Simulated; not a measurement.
# La on the In site in In₂O₃: how the atoms around it move

La on the In site in In₂O₃, a crystal with space group R3̄c: neutral, in a supercell of 80 atoms. The atoms were relaxed with r²SCAN.

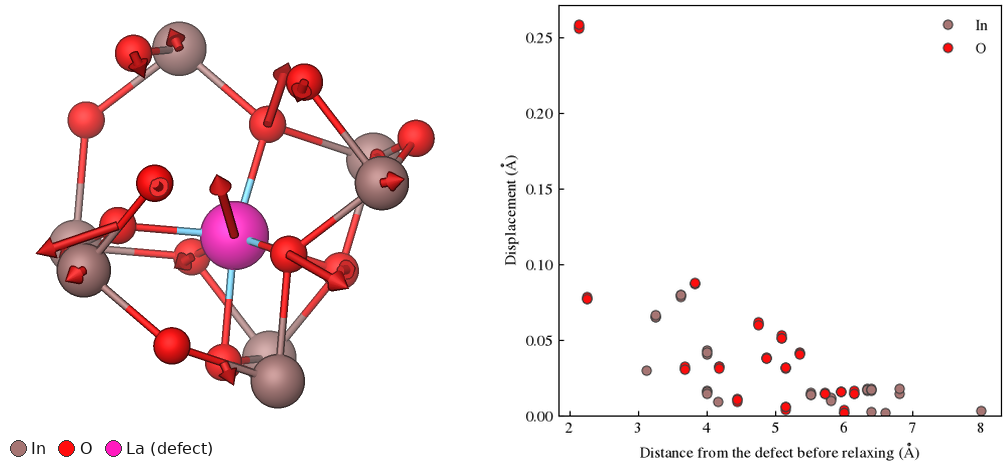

Left: the surroundings of the defect before relaxing, with arrows 6 times as long as the displacements. Right: how far each other atom moves.

The nearest neighbours of the La atom are six O. Their distance from it grows from 2.19 to 2.40 Å on average. La itself leaves the site's centre by 0.26 Å. The largest displacement of another atom is 0.26 Å; beyond 5.5 Å, half the shortest distance between a defect and its periodic image, no atom moves by more than 0.02 Å.

The run (relaxation of atoms, r2SCAN, LaIn31O48, 80 atoms, k-mesh 1×1×1, cutoff 500 eV) took 2.6 min on 8 threads of Arm Neoverse V1, shared host.
